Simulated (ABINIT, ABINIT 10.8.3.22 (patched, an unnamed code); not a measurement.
# How the form of the self-energy moves the gap of Ca2Pb (Fm-3m)

Wanted: the gap of Ca2Pb (Fm-3m) under several approximations, with cost.

Main program and level: ABINIT 10.8.3.22 (patched build); LDA and many-body steps on it, plane waves.

**1. Set-up**

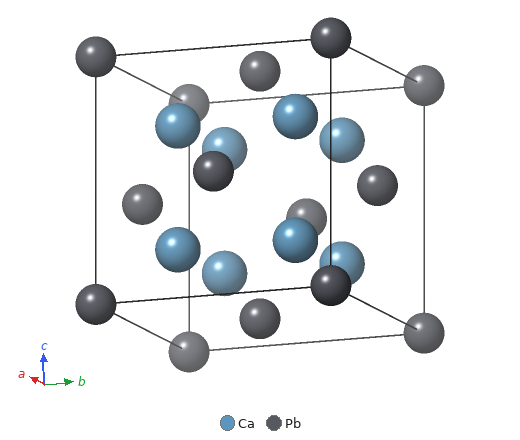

Start, viewed from a free direction; calcium blue, lead dark grey. This picture shows the conventional cell, with its axes. Some periodic images of atoms are drawn too.

The cell and positions are those that the Materials Project relaxed with its own functionals (PBE, PBE+U or r2SCAN), kept fixed. Spin-orbit coupling is left out unless a step names it.

**2. Empty states on the mesh, 2×2×2 mesh, 213 bands**

This step: ABINIT 10.8.3.22 (patched build); DFT, LDA, plane waves, norm-conserving pseudopotentials.

The sums over transitions need many empty states on a uniform mesh; this step solves for them.

Contents of run.abi:

```
acell 3*1.0 Angstrom
rprim 
  0.000000000000 3.801573480000 3.801573480000
  3.801573480000 0.000000000000 3.801573480000
  3.801573480000 3.801573480000 0.000000000000
ntypat 2
znucl 20 82
natom 3
typat 1 1 2
xred 
  0.750000000000 0.750000000000 0.750000000000
  0.250000000000 0.250000000000 0.250000000000
  0.000000000000 0.000000000000 0.000000000000
pp_dirpath "pseudos"
pseudos "Ca.upf, Pb.upf"
ecut 30
ngkpt 2 2 2
nshiftk 1
shiftk 0 0 0
kptopt 1
chksymbreak 0
iscf -2
irdden 1
istwfk *1
nband 213
nbdbuf 18
tolwfr 1e-09
nstep 60
prtvol 0
indata_prefix "in"
outdata_prefix "out"
tmpdata_prefix "tmp"
```

Command:

```bash
$ abinit run.abi > log
```

Numbers of over 12 decimals in the logs are rounded to 6 here.

Log:

```text
.Version 10.8.3.22 of ABINIT. v10.8.2 released Aug 2026.

 Symmetries : space group Fm -3 m (#225); Bravais cF (face-center cubic)
[... echo of the input left out ...]
== DATASET  1 ==================================================================
-   mpi_nproc: 1, omp_nthreads: -1 (-1 if OMP is not activated)

--- !DatasetInfo
iteration_state: {dtset: 1, }
dimensions: {natom: 3, nkpt: 3, mband: 213, nsppol: 1, nspinor: 1, nspden: 1, mpw: 5817, }
cutoff_energies: {ecut:  30.0, pawecutdg:  -1.0, }
[...]
2.76655    2.79343    2.83300    2.83300    2.83300    2.86492    2.86492    2.89714
   2.89714    2.89714    2.89780    2.94059    2.94060    2.94060    3.00126    3.00137
   3.00227    3.01073    3.01082    3.01323    3.03972
 prteigrs : prtvol=0 or 1, do not print more k-points.

== END DATASET(S) ==============================================================
================================================================================

 -outvars: echo values of variables after computation  --------
            nband         213
             nkpt           3
          spgroup         225
 [... the other variables as echoed above ...]

 Calculation completed.
```

Wall time 2.9 min (1 MPI rank of Arm Neoverse V1, shared host); peak memory 0.14 GiB.

Numbers from this step:

```
gap                                                           : 0.6721 eV
k of the valence top                                          : 0.5, 0, 0
k of the conduction bottom                                    : 0.5, 0.5, 0
least direct gap                                              : 0.7222 eV
k points computed                                             : 3
lowest point of the top converged band, above the valence top : 70.6636 eV
```

On this mesh the gap is 0.672 eV.

The density comes from a self-consistent run that is not shown.

**3. Screening, 2×2×2 mesh, 89 bands, screening to 114.3 eV**

The RPA dielectric matrix is built and inverted for each q.

This step: RPA screening on LDA, plane waves, norm-conserving pseudopotentials.

Edit run.abi of step 2 so:

```diff
@@ -21,10 +21,11 @@
 chksymbreak 0
-iscf -2
-irdden 1
 istwfk *1
-nband 213
-nbdbuf 18
-tolwfr 1e-09
-nstep 60
-prtvol 0
+occopt 1
+irdwfk 1
+optdriver 3
+nband 89
+ecuteps 4.2
+inclvkb 2
+awtr 1
+symchi 1
 indata_prefix "in"
```

Command:

```bash
$ abinit run.abi > log
```

Log:

```text
.Version 10.8.3.22 of ABINIT. v10.8.2 released Aug 2026.

 Symmetries : space group Fm -3 m (#225); Bravais cF (face-center cubic)
[... echo of the input left out ...]
== DATASET  1 ==================================================================
-   mpi_nproc: 1, omp_nthreads: -1 (-1 if OMP is not activated)

--- !DatasetInfo
iteration_state: {dtset: 1, }
dimensions: {natom: 3, nkpt: 3, mband: 89, nsppol: 1, nspinor: 1, nspden: 1, mpw: 5817, }
cutoff_energies: {ecut:  30.0, pawecutdg:  -1.0, }
electrons: {nelect:   3.40000000E+01, charge:   0.00000000E+00, occopt:   1.00000000E+00, tsmear:   1.00000000E-02, }

 SCREENING: Calculation of the susceptibility and dielectric matrices

 Based on a program developped by R.W. Godby, V. Olevano, G. Onida, and L. Reining.
 Incorporated in ABINIT by V. Olevano, G.-M. Rignanese, and M. Torrent.
.Using double precision arithmetic ; gwpc =  8

[... cell and pseudopotentials left out ...]
--------------------------------------------------------------------------------

 ==== K-mesh for the wavefunctions ====
 Number of points in the irreducible wedge :     3
[... list of points left out ...]
 Together with 48 symmetry operations and time-reversal symmetry
 yields     8 points in the full Brillouin Zone.

 ==== Q-mesh for the screening function ====
 Number of points in the irreducible wedge :     3
[... list of points left out ...]
 Together with 48 symmetry operations and time-reversal symmetry
 yields     8 points in the full Brillouin Zone.

 setmesh: FFT mesh size selected  =    36x   36x   36
          total number of points  =        46656

 vcoul_init : cutoff-mode = AUXILIARY_FUNCTION
 q-points for optical limit:   1
     1)      0.000010    0.000020    0.000030

- screening: taking advantage of time-reversal symmetry
- Maximum band index for partially occupied states nbvw = 17
- Remaining bands to be divided among processors   nbcw = 72
- Number of bands treated by each node ~72

 Number of electrons calculated from density =   34.0000; Expected =   34.0000
 average of density, n =  0.045852
 r_s =    1.7332
 omega_plasma =   20.6555 [eV]

 calculating chi0 at frequencies [eV] :
  1    0.000000E+00    0.000000E+00
  2    0.000000E+00    2.065555E+01

--------------------------------------------------------------------------------
  q-point number  1        q = ( 0.000000, 0.000000, 0.000000) [r.l.u.]
--------------------------------------------------------------------------------
[... chi0 elements left out ...]
 For q-point:  0.000010 0.000020 0.000030
  dielectric constant =  56.9014
  dielectric constant without local fields =  74.3444

  Average fulfillment of the sum rule on Im[epsilon] for q-point    1 :     57.24  [%]
[... wings left out ...]
  q-point number  2        q = ( 0.500000, 0.000000, 0.000000) [r.l.u.]
--------------------------------------------------------------------------------
[... chi0 elements left out ...]
  Average fulfillment of the sum rule on Im[epsilon] for q-point    2 :     65.66  [%]

 [... 1 further q-points ...]
```

Wall time 22 s (1 MPI rank); peak memory 0.31 GiB.

This step gave:

- ε∞ with local fields, on this mesh, along the program's q direction: 56.90
- the same without local fields: 74.34
- plasma frequency: 20.66 eV
- plane waves in the screening matrix: 307

Local fields lower ε∞ by 23 %. On a Γ-centred mesh this coarse the value itself is usually too large, while a short band sum pulls it down.

**4. G0W0, Godby-Needs plasmon pole**

The self-energy is evaluated for the states that the input lists, and the levels follow from it, in one-shot runs by the linearised quasiparticle equation.

This step: G0W0 on LDA, plane waves, norm-conserving pseudopotentials.

Edit run.abi of step 3 so:

```diff
@@ -24,8 +24,19 @@
 irdwfk 1
-optdriver 3
+optdriver 4
 nband 89
+gwcalctyp 0
+ecutsigx 30
+symsigma 1
+nkptgw 3
+kptgw 
+  0.5000000000 0.0000000000 0.0000000000
+  0.5000000000 0.5000000000 0.0000000000
+  0.0000000000 0.0000000000 0.0000000000
+bdgw 
+  16 20
+  16 19
+  15 20
 ecuteps 4.2
-inclvkb 2
-awtr 1
-symchi 1
+irdscr 1
+ppmodel 1
 indata_prefix "in"
```

Command:

```bash
$ abinit run.abi > log
```

Log:

```text
.Version 10.8.3.22 of ABINIT. v10.8.2 released Aug 2026.

 Symmetries : space group Fm -3 m (#225); Bravais cF (face-center cubic)
[... echo of the input left out ...]
== DATASET  1 ==================================================================
-   mpi_nproc: 1, omp_nthreads: -1 (-1 if OMP is not activated)

--- !DatasetInfo
iteration_state: {dtset: 1, }
dimensions: {natom: 3, nkpt: 3, mband: 89, nsppol: 1, nspinor: 1, nspden: 1, mpw: 5817, }
cutoff_energies: {ecut:  30.0, pawecutdg:  -1.0, }
electrons: {nelect:   3.40000000E+01, charge:   0.00000000E+00, occopt:   1.00000000E+00, tsmear:   1.00000000E-02, }

 SIGMA: Calculation of the GW corrections

 Based on a program developped by R.W. Godby, V. Olevano, G. Onida, and L. Reining.
 Incorporated in ABINIT by V. Olevano, G.-M. Rignanese, and M. Torrent.
.Using double precision arithmetic ; gwpc =  8

[... cell and pseudopotentials left out ...]
--------------------------------------------------------------------------------

 ==== K-mesh for the wavefunctions ====
 Number of points in the irreducible wedge :     3
[... list of points left out ...]
 Together with 48 symmetry operations and time-reversal symmetry
 yields     8 points in the full Brillouin Zone.

 ==== Q-mesh for screening function ====
 Number of points in the irreducible wedge :     3
[... list of points left out ...]
 Together with 48 symmetry operations and time-reversal symmetry
 yields     8 points in the full Brillouin Zone.

 vcoul_init : cutoff-mode = AUXILIARY_FUNCTION
 q-points for optical limit:   1
     1)      0.000010    0.000020    0.000030
 setmesh: FFT mesh size selected  =    50x   50x   50
          total number of points  =       125000

 Number of electrons calculated from density =   34.0000; Expected =   34.0000
 average of density, n =  0.045852
 r_s =    1.7332
 omega_plasma =   20.6555 [eV]

 === KS Band Gaps ===
  >>>> For spin  1
   Minimum direct gap =   0.7222 [eV], located at k-point      :   0.5000  0.5000  0.0000
   Fundamental gap    =   0.6721 [eV], Top of valence bands at :   0.5000  0.0000  0.0000
                                       Bottom of conduction at :   0.5000  0.5000  0.0000
 SIGMA fundamental parameters:
 PLASMON POLE MODEL  1
 number of plane-waves for SigmaX                 5817
 number of plane-waves for SigmaC and W            307
 number of plane-waves for wavefunctions          5817
 number of bands                                    89
 number of independent spin polarizations            1
 number of spinorial components                      1
 number of k-points in IBZ                           3
 number of q-points in IBZ                           3
 number of symmetry operations                      48
 number of k-points in BZ                            8
 number of q-points in BZ                            8
 number of frequencies for dSigma/dE                 9
 frequency step for dSigma/dE [eV]                0.25
 number of omega for Sigma on real axis              0
 max omega for Sigma on real axis  [eV]           0.00
 zcut for avoiding poles [eV]                     0.10

 EPSILON^-1 parameters (SCR file):
 dimension of the eps^-1 matrix on file            307
 dimension of the eps^-1 matrix used               307
 number of plane-waves for wavefunctions          5817
 number of bands                                    89
 number of q-points in IBZ                           3
 number of frequencies                               2
 number of real frequencies                          1
 number of imag frequencies                          1

 matrix elements of self-energy operator (all in [eV])

 Perturbative Calculation

--- !SelfEnergy_ee
iteration_state: {dtset: 1, }
kpoint     : [   0.500,    0.000,    0.000, ]
spin       : 1
KS_gap     :    2.080
QP_gap     :    2.738
Delta_QP_KS:    0.659
data: !SigmaeeData |
     Band     E0 <VxcDFT>   SigX SigC(E0)      Z dSigC/dE  Sig(E)    E-E0       E
       16   3.272 -10.570 -11.729   1.163   0.780  -0.282 -10.567   0.004   3.276
       17   3.272 -10.570 -11.729   1.163   0.780  -0.282 -10.567   0.004   3.276
       18   5.351  -9.165  -4.494  -3.819   0.778  -0.286  -8.503   0.662   6.014
       19   5.525 -10.666  -5.051  -4.209   0.762  -0.313  -9.595   1.071   6.596
       20   5.525 -10.666  -5.051  -4.209   0.762  -0.313  -9.595   1.071   6.596

--- !SelfEnergy_ee
iteration_state: {dtset: 1, }
kpoint     : [   0.500,    0.500,    0.000, ]
spin       : 1
KS_gap     :    0.722
QP_gap     :    1.502
Delta_QP_KS:    0.780
data: !SigmaeeData |
     Band     E0 <VxcDFT>   SigX SigC(E0)      Z dSigC/dE  Sig(E)    E-E0       E
       16   3.222  -9.967 -11.595   1.325   0.782  -0.278 -10.204  -0.238   2.984
[...]
--- !SelfEnergy_ee
iteration_state: {dtset: 1, }
kpoint     : [   0.000,    0.000,    0.000, ]
spin       : 1
KS_gap     :    1.100
QP_gap     :    1.473
Delta_QP_KS:    0.372
data: !SigmaeeData |
     Band     E0 <VxcDFT>   SigX SigC(E0)      Z dSigC/dE  Sig(E)    E-E0       E
[...]
18   4.156  -8.714  -4.718  -3.383   0.792  -0.263  -8.229   0.485   4.641
       19   5.088 -11.732  -5.682  -4.292   0.757  -0.321 -10.401   1.332   6.420
       20   5.088 -11.732  -5.682  -4.292   0.757  -0.321 -10.401   1.332   6.420

 New Fermi energy :        1.426165E-01 Ha ,    3.880793E+00 eV

 === QP Band Gaps ===
  >>>> For spin  1
   Minimum direct gap =   1.4728 [eV], located at k-point      :   0.0000  0.0000  0.0000
   Fundamental gap    =   1.2105 [eV], Top of valence bands at :   0.5000  0.0000  0.0000
                                       Bottom of conduction at :   0.5000  0.5000  0.0000

== END DATASET(S) ==============================================================
================================================================================

 -outvars: echo values of variables after computation  --------
           etotal      0.0000000000E+00
            nband          89
             nkpt           3
          spgroup         225
 [... the other variables as echoed above ...]

 Calculation completed.
```

Wall time 27 s (1 MPI rank); peak memory 0.34 GiB.

Numbers from this step:

| Property | Result |
| --- | --- |
| G0W0 gap on the points computed | 1.21 eV |
| starting gap on the mesh | 0.6721 eV |
| k of the valence top | 0.5, 0, 0 |
| k of the conduction bottom | 0.5, 0.5, 0 |
| Z at the valence top | 0.78 |
| Z at the conduction bottom | 0.786 |
| least direct G0W0 gap on the computed points | 1.473 eV |

The gap on the mesh goes from 0.67 eV to 1.21 eV, a correction of +0.54 eV.

**5. G0W0, Hybertsen-Louie plasmon pole**

Edit run.abi of step 4 so:

```diff
@@ -40,3 +40,3 @@
 irdscr 1
-ppmodel 1
+ppmodel 2
 indata_prefix "in"
```

Command:

```bash
$ abinit run.abi > log
```

Log:

```text
.Version 10.8.3.22 of ABINIT. v10.8.2 released Aug 2026.

 Symmetries : space group Fm -3 m (#225); Bravais cF (face-center cubic)
[... echo of the input left out ...]
== DATASET  1 ==================================================================
-   mpi_nproc: 1, omp_nthreads: -1 (-1 if OMP is not activated)

--- !DatasetInfo
iteration_state: {dtset: 1, }
dimensions: {natom: 3, nkpt: 3, mband: 89, nsppol: 1, nspinor: 1, nspden: 1, mpw: 5817, }
cutoff_energies: {ecut:  30.0, pawecutdg:  -1.0, }
electrons: {nelect:   3.40000000E+01, charge:   0.00000000E+00, occopt:   1.00000000E+00, tsmear:   1.00000000E-02, }

 SIGMA: Calculation of the GW corrections

 Based on a program developped by R.W. Godby, V. Olevano, G. Onida, and L. Reining.
 Incorporated in ABINIT by V. Olevano, G.-M. Rignanese, and M. Torrent.
.Using double precision arithmetic ; gwpc =  8

[... cell and pseudopotentials left out ...]
--------------------------------------------------------------------------------

 ==== K-mesh for the wavefunctions ====
 Number of points in the irreducible wedge :     3
[... list of points left out ...]
 Together with 48 symmetry operations and time-reversal symmetry
 yields     8 points in the full Brillouin Zone.

 ==== Q-mesh for screening function ====
 Number of points in the irreducible wedge :     3
[... list of points left out ...]
 Together with 48 symmetry operations and time-reversal symmetry
 yields     8 points in the full Brillouin Zone.

 vcoul_init : cutoff-mode = AUXILIARY_FUNCTION
 q-points for optical limit:   1
     1)      0.000010    0.000020    0.000030
 setmesh: FFT mesh size selected  =    50x   50x   50
          total number of points  =       125000

 Number of electrons calculated from density =   34.0000; Expected =   34.0000
[...]
Perturbative Calculation

--- !SelfEnergy_ee
iteration_state: {dtset: 1, }
kpoint     : [   0.500,    0.000,    0.000, ]
spin       : 1
KS_gap     :    2.080
QP_gap     :    2.657
Delta_QP_KS:    0.578
data: !SigmaeeData |
     Band     E0 <VxcDFT>   SigX SigC(E0)      Z dSigC/dE  Sig(E)    E-E0       E
       16   3.272 -10.570 -11.729   1.017   0.829  -0.207 -10.688  -0.117   3.155
       17   3.272 -10.570 -11.729   1.017   0.829  -0.207 -10.688  -0.117   3.155
       18   5.351  -9.165  -4.494  -4.119   0.833  -0.201  -8.705   0.460   5.812
[...]
--- !SelfEnergy_ee
iteration_state: {dtset: 1, }
kpoint     : [   0.500,    0.500,    0.000, ]
spin       : 1
KS_gap     :    0.722
QP_gap     :    1.417
Delta_QP_KS:    0.695
data: !SigmaeeData |
     Band     E0 <VxcDFT>   SigX SigC(E0)      Z dSigC/dE  Sig(E)    E-E0       E
[...]
--- !SelfEnergy_ee
iteration_state: {dtset: 1, }
kpoint     : [   0.000,    0.000,    0.000, ]
spin       : 1
KS_gap     :    1.100
QP_gap     :    1.290
Delta_QP_KS:    0.190
data: !SigmaeeData |
     Band     E0 <VxcDFT>   SigX SigC(E0)      Z dSigC/dE  Sig(E)    E-E0       E
[...]
19   5.088 -11.732  -5.682  -4.380   0.828  -0.208 -10.349   1.384   6.472
       20   5.088 -11.732  -5.682  -4.380   0.828  -0.208 -10.349   1.384   6.472

 New Fermi energy :        1.360838E-01 Ha ,    3.703029E+00 eV

 === QP Band Gaps ===
  >>>> For spin  1
   Minimum direct gap =   1.2903 [eV], located at k-point      :   0.0000  0.0000  0.0000
   Fundamental gap    =   1.0968 [eV], Top of valence bands at :   0.5000  0.0000  0.0000
                                       Bottom of conduction at :   0.5000  0.5000  0.0000

== END DATASET(S) ==============================================================
================================================================================

 -outvars: echo values of variables after computation  --------
           etotal      0.0000000000E+00
            nband          89
             nkpt           3
          spgroup         225
 [... the other variables as echoed above ...]

 Calculation completed.
```

It took 27 s on 1 MPI rank; peak memory 0.34 GiB.

This step gave:

```yaml
g0w0_gap_on_the_points_computed: 1.096 eV
starting_gap_on_the_mesh: 0.6721 eV
k_of_the_valence_top: 0.5, 0, 0
k_of_the_conduction_bottom: 0.5, 0.5, 0
z_at_the_valence_top: 0.829
z_at_the_conduction_bottom: 0.836
least_direct_g0w0_gap_on_the_computed_points: 1.29 eV
```

Against G0W0 in ABINIT (2×2×2 mesh, 89 bands, screening to 114.3 eV, Godby-Needs plasmon pole), the gap moves by −0.114 eV.

**6. G0W0, Engel-Farid plasmon pole**

Edit run.abi of step 5 so:

```diff
@@ -40,3 +40,3 @@
 irdscr 1
-ppmodel 2
+ppmodel 4
 indata_prefix "in"
```

Command:

```bash
$ abinit run.abi > log
```

Log:

```text
.Version 10.8.3.22 of ABINIT. v10.8.2 released Aug 2026.

 Symmetries : space group Fm -3 m (#225); Bravais cF (face-center cubic)
[... echo of the input left out ...]
== DATASET  1 ==================================================================
-   mpi_nproc: 1, omp_nthreads: -1 (-1 if OMP is not activated)

--- !DatasetInfo
iteration_state: {dtset: 1, }
dimensions: {natom: 3, nkpt: 3, mband: 89, nsppol: 1, nspinor: 1, nspden: 1, mpw: 5817, }
cutoff_energies: {ecut:  30.0, pawecutdg:  -1.0, }
[...]
Minimum direct gap =   1.3775 [eV], located at k-point      :   0.0000  0.0000  0.0000
   Fundamental gap    =   1.1755 [eV], Top of valence bands at :   0.5000  0.0000  0.0000
                                       Bottom of conduction at :   0.5000  0.5000  0.0000

== END DATASET(S) ==============================================================
================================================================================

 -outvars: echo values of variables after computation  --------
           etotal      0.0000000000E+00
            nband          89
             nkpt           3
          spgroup         225
 [... the other variables as echoed above ...]

 Calculation completed.
```

The job ended after 12 s (1 MPI rank; peak memory 0.33 GiB).

Numbers from this step:

```yaml
g0w0_gap_on_the_points_computed: 1.175 eV
starting_gap_on_the_mesh: 0.6721 eV
k_of_the_valence_top: 0.5, 0, 0
k_of_the_conduction_bottom: 0.5, 0.5, 0
least_direct_g0w0_gap_on_the_computed_points: 1.378 eV
```

Against G0W0 in ABINIT (2×2×2 mesh, 89 bands, screening to 114.3 eV, Godby-Needs plasmon pole), the gap moves by −0.035 eV.

(Continued in part 2 of 2.)

[Paths, hosts, dates, memory and timing lines, banners, echoed tables and standing remarks are left out of the program output.]

[Logs are printed without paths, hosts, clocks, repeated set-up lines and the standing remarks that a program may print on its own settings, such as how far it seeks lower states.]

[Runs of the session that timed out or met a known fault of the program may be left out.]

[Hosts, paths, dates, database ids (printed as entryN), source tags and the programs' standing remarks are cut or masked in the printed files.]

[G0W0 gaps are taken among the corrected bands and points alone; a level outside them can change the order at an edge.]

[Where the unnamed code stands beside ABINIT at settings called matched, ABINIT's density can come from a denser mesh and the files from another edition; pairs whose starting gaps differed by over 0.03 eV were left out, so agreement reads better than it is.]
